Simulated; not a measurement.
# Cost against accuracy in the optics of CoSi2, part 2 of 2

How far do the settings move the optical read-outs of CoSi2? The cell comes from an older database entry, whose edges can differ from later determinations, mostly by under a per cent.

DFT, PBE, plane-wave PAW, default files, scalar-relativistic, independent-particle optical response without local fields.

So far. Step 4 (Electronic temperature): The conductivity's main peak above 1 eV stays at 5.39 eV, the Drude plasma energy along the first axis goes from 6.31 to 6.19 eV and the centre of weight of the strongest loss peak stays at 20.7 eV, at about the same cost.

The database entry behind the starting cell differs from later determinations by our own check (0.1 to 0.3 % short, probably kX units), so it need not match the best structure at ambient conditions.

## (6) Another setting tried

In this try the input is made faulty on purpose, to show what that does.

input.yaml reads:

```yaml
crystal:
  lattice:
    - [0.0, 2.678, 2.678]
    - [2.678, 0.0, 2.678]
    - [2.678, 2.678, 0.0]
  atoms:
    - { symbol: Co, position: [0.0, 0.0, 0.0] }
    - { symbol: Si, position: [0.75, 0.75, 0.75] }
    - { symbol: Si, position: [0.25, 0.25, 0.25] }
kpoints:
  mp_grid: { grid: [10, 10, 10] }
scf:
  occupations: { method: fermi_dirac, width: 0.1 }
  max_iter: 2
  convergence: { accept_max_iter: true }
hamiltonian:
  xc: pbe
  pseudopotentials: { kind: paw }
output:
  optics:
    e_range: [0, 40]
    de: 0.05
    sigma: 0.1
    drude_damping: 0.2
    nscf_kmesh: { grid: [13, 13, 13] }
    bands: auto
```

Run with:

```sh
> dft run input.yaml --threads 2 --pin off --max-ram 5120MiB --backend cpu --events-out ev --progress --plain --runs-dir out
```

Numbers of over 12 decimals in the logs are rounded to 6 here.

Log:

```text
Warning: scf.convergence.dr2_threshold = 1e-7 eV is looser than 1e-11 eV, the default for `output.optics` on PAW and all-electron files, and scf.convergence.accept_max_iter lets an SCF close with it unmet: empty levels that such a close leaves unsettled move lines of the spectra; remove scf.convergence.accept_max_iter, and set scf.convergence.dr2_threshold to the tightest value that every SCF of the run reaches
settings of this run that can trade accuracy for cost: scf.convergence.accept_max_iter: true. Do not mix this run's numbers with those of runs without the same settings; the input reference describes each key
Engine: dft, aarch64-unknown-linux-gnu
Pseudopotentials: kind: paw
Pseudopotential: Co, paw, valence charge 17, recommended cutoff 420 eV (normal), Co.paw
Pseudopotential: Si, paw, valence charge 4, recommended cutoff 420 eV (normal), Si.paw
Functional definition: PBE
  parameter kappa = 0.804
  parameter beta = 0.066725
  exchange = pbe_x(kappa = kappa, mu = beta*pi^2/3)
  correlation = pbe_c(beta = beta)
Crystal: 3 atoms, lattice volume = 38.412 Å³
Basis set: ecut = 420 eV, 749 PW (Γ)
Bands: 17, of which v1, the nominal top of the filled ones, is band 13 counted from 1 (12 counted from 0)
Symmetry: 48 space group operations
Space group: Fm-3m (ITA 225), of the structure as read, at distance tolerance 3.4e-5 Å
k-points: 47 of 1000
Non-local potential: Co, projectors of the file, l = 0: 3, l = 1: 2, l = 2: 3, l = 3: 1
Non-local potential: Si, projectors of the file, l = 0: 2, l = 1: 2, l = 2: 2
PAW form: soft (Blöchl's): semilocal exchange-correlation on the pseudo side does not see the compensation charge
PAW one-centre angular grid: Co, 590 points (default); XC on 64 Gauss nodes
PAW one-centre angular grid: Si, 110 points (default); XC on 64 Gauss nodes
Initial density: superposition of atomic densities (neutral atoms: chi_scale 0, normalization atom), corrected by the library's trained network
Initial wavefunctions: pseudopotential atomic-orbital guess
Functional: x = pbe(κ = 0.804, μ = 0.219515), c = pbe(β = 0.066725)
SCF iter   1: F=—  HF=-6399.194072 eV  |F-HF|=—  |Δ(HF+E_count)|=         —  Δρ=7.71e-3  dr2=2.16e-2  ethr=1.77e-3  ⟨swp⟩=4.1  Hψ=8658  notcnv=0
preconditioner: auto → Kerker (q_TF=auto, 2.540 Å⁻¹)  [metal: Δε(μ)=0.099 eV  Ē_g=8.167 eV  σ=0.100 eV  W_gap=0.24  n_scr=14 (ndim 8)  ℏωp=24.7 eV  f_vac=0.002  D(μ)=1.04/eV (n_scr^D=8)]
SCF iter   2: F=-6399.189567 eV  HF=-6399.192643 eV  |F-HF|=3.08e-3  |Δ(HF+E_count)|=   1.43e-3  Δρ=2.97e-3  dr2=4.57e-3  ethr=8.65e-5  ⟨swp⟩=3.0  Hψ=4401  notcnv=0
stopped at the declared iteration budget: scf.max_iter = 2 spent with dr2 = 4.6e-3 eV against the standard gate 1.0e-7 eV (scf.convergence.accept_max_iter; the run is reported unconverged — every observable carries the unconverged density's error)
SCF 1 stopped at its iteration budget after 2 iterations (unconverged): F = -6399.189567 eV  dr2 = 4.57e-3
  greatest PAW one-centre occupation: 1.000 electrons in one spin orbital (limit 2), on the Co atom at site 0 (counted from 0), in its partial waves of l = 0
NSCF: frozen V_eff on 84 k-points
output.optics: what the bands over the 60 summed would add to eps1, eps2 and the energy-loss function is held between a lower and an upper bound (5 Lanczos steps). eps1, eps2 and their loss function (loss_summed_bands) are given on every row as the summed bands alone make them. Along an axis, on a row where the two bounds hold the loss function to about 1 % of the greater of itself and 0.5 % of |1/eps|, its cell (loss_completed) is given, with the completed eps1 and eps2 that it is formed of (a cell that is left empty reads nan in the table and null in the record). The two bounds hold it so along every axis on all 800 rows up to 40.000 eV. [rest of the remark cut]
SCF stopped at the declared iteration budget after 2 iterations (unconverged)
Free energy (F): -6399.189567 eV
Harris-Foulkes:  -6399.192643 eV  (|F-HF|=3.08e-3)
Internal energy: -6399.154332 eV  (E = F + TS)
E sigma→0 (E₀):  -6399.171950 eV
Entropy (-TS):   -0.035235 eV (-11.745 meV/atom)
Fermi energy:    12.917374 eV
--- Per-component energies (eV) ---
  E_band       = -283.538663
  E_kinetic    = 547.387672
  E_local      = -4090.746637  (includes V_loc(G=0)·N_el)
  E_nonlocal   = 499.850354
  E_hartree    = 1777.564699
  E_xc         = -274.209979
  E_vxc        = -305.394186  (∫ρ·V_xc dr)
  E_paw        = -2540.514157  (= ΣΔE_a)
  E_vpaw       = -494.877894  (= ΣTr[D̂ρ^β])
  E_aug_tail   = 0.000153  (compensation charges beyond the density's cutoff)
  E_ewald      = -2318.486437
  E_smearing   = -0.035235  (= −TS)
  E_closure    = 0.000000  (closes the sum)
  Σ components = -6399.189567   (vs F -6399.189567, Δ=0.00e0)
--- Band table (eV; the first three rows and the last of 47) ---
  k-point 0: bands = [... 9 lower, 11.0114, 13.6440, 16.3184, 16.3184, 16.3184, 16.3382, 16.3382, 16.3382]
  k-point 1: bands = [... 9 lower, 10.9660, 13.7173, 14.7144, 15.4329, 15.4329, 17.2262, 17.2262, 18.1321]
  k-point 2: bands = [... 9 lower, 10.8823, 12.6483, 14.5464, 14.5464, 14.8626, 17.0621, 17.0622, 17.7361]
  k-point 46: bands = [... 9 lower, 10.7769, 10.9724, 11.4644, 12.1848, 15.7693, 17.4608, 17.9290, 20.4620]
settings of this run that can trade accuracy for cost: scf.convergence.accept_max_iter: true. Do not mix this run's numbers with those of runs without the same settings; the input reference describes each key
```

Wall time 35 s (2 threads of Arm Neoverse V2, shared host); peak memory 1.1 GiB.

No converged result was reached; the numbers in the log don't describe the system.

The fault put into the input: a ground state stopped after two or three iterations (scf.convergence = {"accept_max_iter": true}).

The base run's input doesn't have this fault.

## (7) Sum at the mesh points, shifted, 13×13×13

How good is the plain sum over mesh points?

input.yaml, the sections that differ from step 6:

```yaml
scf:
  occupations: { method: fermi_dirac, width: 0.1 }
output:
  optics:
    e_range: [0, 40]
    de: 0.05
    sigma: 0.1
    drude_damping: 0.2
    nscf_kmesh: { grid: [13, 13, 13], shift: [0.5, 0.5, 0.5] }
    kdotp_interpolation: "off"
    bands: auto
# crystal, kpoints, hamiltonian: as in step 6
```

Log:

```text
[...]
Crystal: 3 atoms, lattice volume = 38.412 Å³
Basis set: ecut = 420 eV, 749 PW (Γ)
Bands: 17, of which v1, the nominal top of the filled ones, is band 13 counted from 1 (12 counted from 0)
[...]
k-points: 47 of 1000
[...]
SCF 1 converged in 11 iterations: F = -6399.192525 eV  dr2 = 1.05e-13
[...]
SCF converged after 11 iterations
Free energy (F): -6399.192525 eV
[...]
Fermi energy:    12.893856 eV
[...]
(head of the table of spectra)
# intraband_term = drude
# n_periodic_directions = 3
[...]
# eps1_interband_at_0_completed(xx yy zz) = 47.682022 47.682022 47.682022
# k_sum = mesh_points (output.optics.kdotp_interpolation: off)
# f_sum_interband_n_eff(xx yy zz) = 14.231682 14.231682 14.231682
# f_sum_interband_n_eff_momentum_only(xx yy zz) = 12.437450 12.437450 12.437450
# fermi_ev = 12.886582
# fermi_mp_grid = 13 13 13
# fermi_mp_shift = 1 1 1
# occupation_method = fermi_dirac
# smearing_width_ev = 1e-1
# intraband_participation_number = 497.808443 of 2197 mesh points
# intraband_mesh_spread = 0.672478
# drude_damping_ev = 2e-1
[...]
# drude_plasma_energy_ev(xx yy zz) = 6.348355 6.348355 6.348355
# intraband_mesh_error_estimate(xx yy zz lowest highest) = +0.036822 +0.036822 +0.036822 +0.036822 +0.036822
# f_sum_intraband_n_eff(xx yy zz) = 1.122715 1.122715 1.122715
# f_sum_n_eff(xx yy zz) = 15.355046 15.355046 15.355046 of n_electrons = 25.000000
```

Run time: 33 s. Hardware: 2 threads; peak memory 0.7 GiB; 64 s of CPU time.

Read-outs, printed or worked out from the files:

```
centre of weight of the strongest loss peak in the window : 20.73 eV
Drude plasma energy, first axis                           : 6.348 eV
spectra valid up to                                       : 48.83 eV
electrons in the f-sum                                    : 15.36
```

The sum runs over mesh points 0.16 Å⁻¹ apart with no interpolation, so peaks are partly noise of the mesh, and the Drude plasma energy, a sum over the Fermi surface, isn't converged.

The Im ε has structure finer than the step of the table below, so its rows give means over 2.5 eV, whole bins alone (the curve runs from 0.3 to 40 eV). Peaks (eV: height): base run 2.95: 17.6, 5.40: 25.6, 5.95: 20.6; sum at the mesh points, shifted, 13×13×13 2.95: 17.6, 4.10: 14.0, 5.40: 25.7, 5.95: 21.1.

The runs together. The Im ε by photon energy; means over each step:

```
photon energy (eV)  base run  sum at the mesh points, shifted, 13×13×13
               2.5      9.88                                       9.87
               5.0      15.1                                       15.0
               7.5      7.51                                       7.55
              10.0      2.56                                       2.55
              12.5      1.19                                       1.19
              15.0     0.636                                      0.633
              17.5     0.413                                      0.412
              20.0     0.318                                      0.317
              22.5     0.276                                      0.275
              25.0     0.188                                      0.190
              27.5     0.133                                      0.132
              30.0     0.115                                      0.114
              32.5     0.122                                      0.122
              35.0     0.130                                      0.130
              37.5     0.122                                      0.122
```

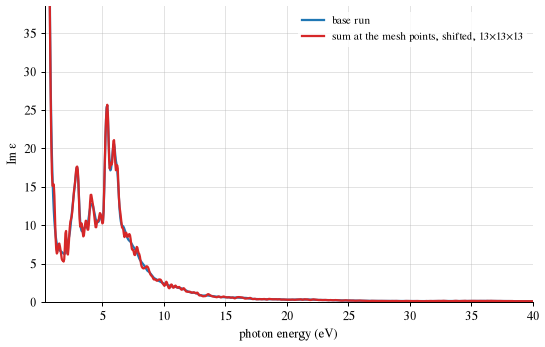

Im ε against photon energy.

The Drude plasma energy along the first axis goes from 6.31 to 6.35 eV and the centre of weight of the strongest loss peak stays at 20.7 eV, at about the same cost.

## (8) Runs side by side

Missteps, static runs and runs along another axis are left out of this table.

Times are for 2 threads of Arm Neoverse V2, shared host. The series side by side:

```
no.                                                          run  Drude plasma energy, first axis (eV)  centre of weight of the strongest loss peak in the window (eV)   time  memory (GiB)
  1                                                     spectrum                                 6.310                                                           20.72   35 s           1.1
  2                                        norm-conserving files                                 6.309                                                           20.68   84 s           1.3
  3                                       electronic temperature                                 6.194                                                           20.71   39 s           1.1
  4                                             strain, x -1.0 %                                 6.300                                                           20.81  2 min           1.4
  5  sum at the mesh points, shifted, 13×13×13 (k not converged)                                 6.348                                                           20.73   33 s           0.7
```

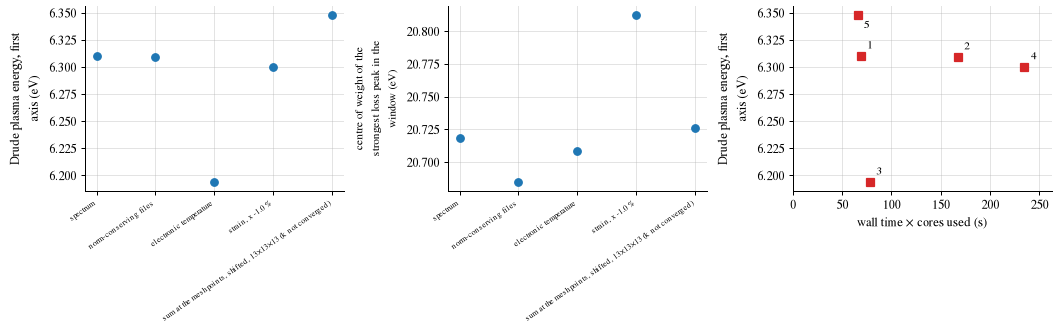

The series as plots; the last panel sets the first result against cost, with the runs numbered as in the table.

## (9) What came out

```yaml
main_peak_of_the_optical_conductivity_above_1_ev_first_axis: 5.39 eV
drude_plasma_energy_first_axis: 6.31 eV
centre_of_weight_of_the_strongest_loss_peak_in_the_window_first_axis: 20.7 eV
```

**Reading.** The Drude plasma energy along the first axis, missteps apart, moves most in “electronic temperature” (-2 %). It changes by under 1 % in “sum at the mesh points, shifted, 13×13×13”, “strain, x -1.0 %” and “norm-conserving files”. Along x the bare Drude plasma energy is 6.3 eV; Re ε first rises through zero at 1.72 eV, far lower, because interband transitions screen the carriers. Im ε is 6.5 there, so the loss peak at that energy is weak. Across the runs of step 8 the Drude plasma energy, first axis runs from 6.19 eV (electronic temperature) to 6.35 eV (sum at the mesh points, shifted, 13×13×13 (k not converged)), while the wall time spans a factor of 3.6. In the base run ε includes the program's bounded estimate of what the bands above those summed add. The carriers' damping of 0.2 eV is typed, not computed; at 0.8 eV the carriers give 52 % of Im ε along the first axis; the rest comes from the sum over bands, which at low energy also holds close bands and the noise of the mesh. The run has no spin polarisation. A start with parallel moments lost them; other magnetic orders weren't tried. The Fermi-Dirac width of 0.1 eV acts as an electron temperature of 1200 K in the carriers' term.

[Logs are printed without paths, hosts, clocks, repeated set-up lines and the standing remarks that a program may print on its own settings, such as how far it seeks lower states.]

[Hosts, paths, dates, database ids (printed as entryN), source tags and the programs' standing remarks are cut or masked in the printed files.]
